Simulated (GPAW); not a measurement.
Consider Mg2Ge (Fm-3m).

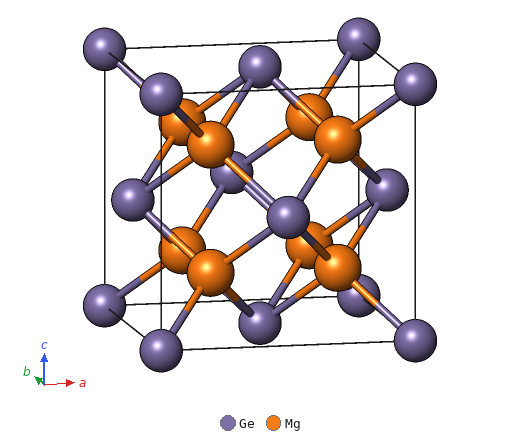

The structure (germanium purple, magnesium orange). Some periodic images of atoms are drawn too.

```
Ge Mg
1.0
     0.00000    3.18900    3.18900
     3.18900    0.00000    3.18900
     3.18900    3.18900    0.00000
Ge Mg
1 2
Direct
  0.00000 0.00000 0.00000
  0.75000 0.75000 0.75000
  0.25000 0.25000 0.25000
```

Absorber: atom 1, with 8 Mg at 2.76 Å (cubic, site symmetry m-3m). Method: GPAW, revPBE, excited-electron core hole (neutral cell), 18-atom cell with 7.8 Å between holes, 4×4×4 k points, dipole transitions, Gaussian full width 1.96 eV up to 4 eV, rising linearly to 3.5 eV at 25 eV.

The database entry behind the starting cell differs from later determinations by our own check (0.1 to 0.3 % short, probably kX units), so it need not match the best structure at ambient conditions.

**Question.** Predict the near-edge structure at the Ge K edge.

Main maxima up to 30 eV above the zero (height): 5.8 eV (1.28), 18.6 eV (1.13) and 29.4 eV (0.66). A K edge sees empty p states on the absorber. 

The Ge K spectrum (energy from the lowest empty level; intensity scaled to a mean of 1 over the first 20 eV):

```
E (eV)  intensity
  -2.0       0.00
  -0.5       0.09
   1.0       0.57
   2.5       1.05
   4.0       1.25
   5.5       1.27
   7.0       1.11
   8.5       0.67
  10.0       0.88
  11.5       0.99
  13.0       0.98
  14.5       1.03
  16.0       1.10
  17.5       1.11
  19.0       1.12
  20.5       0.89
  22.0       0.59
  23.5       0.50
  25.0       0.52
  26.5       0.54
  28.0       0.62
  29.5       0.66
```

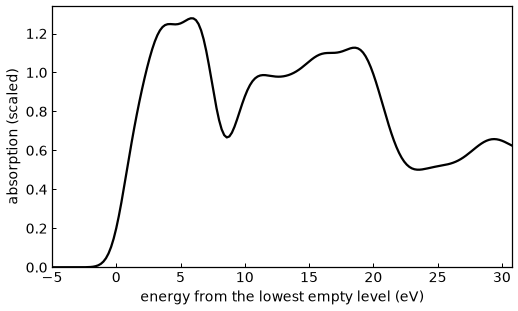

The Ge K edge.

The script folds with a Gaussian, whereas the core hole's own line is a Lorentzian, so the onset is too steep and the first peak too high. The structure is a published determination, not relaxed.

What the underlying runs cost (GPAW, revPBE, Mg2Ge, cutoff 430 eV), all on 4 MPI ranks of Arm Neoverse V2, shared host:

| run | atoms | k-mesh | spectrum's k-mesh | empty bands | core hole | wall time |
| --- | --- | --- | --- | --- | --- | --- |
| SCF | 3 | 7×7×7 | – | – | – | 5.2 s |
| core-level spectrum | 18 | 4×4×4 | 4×4×4 | 234 | XCH | 10 min |

[Banner, clock and machine lines of the logs are left out without a mark of their own.]

[Logs are printed without paths, hosts, clocks, repeated set-up lines and the standing remarks that a program may print on its own settings, such as how far it seeks lower states.]

[Hosts, paths, dates, database ids (printed as entryN), source tags and the programs' standing remarks are cut or masked in the printed files.]

[Lists of maxima count a maximum above −3 eV only where it reaches 4 % of the highest in the window and stands out from its surroundings by 2 % of it (1.5 % where it reaches 55 %); shoulders and weaker maxima are passed over, and of the rest the first, up to two pre-edge ones and the few strongest are named.]
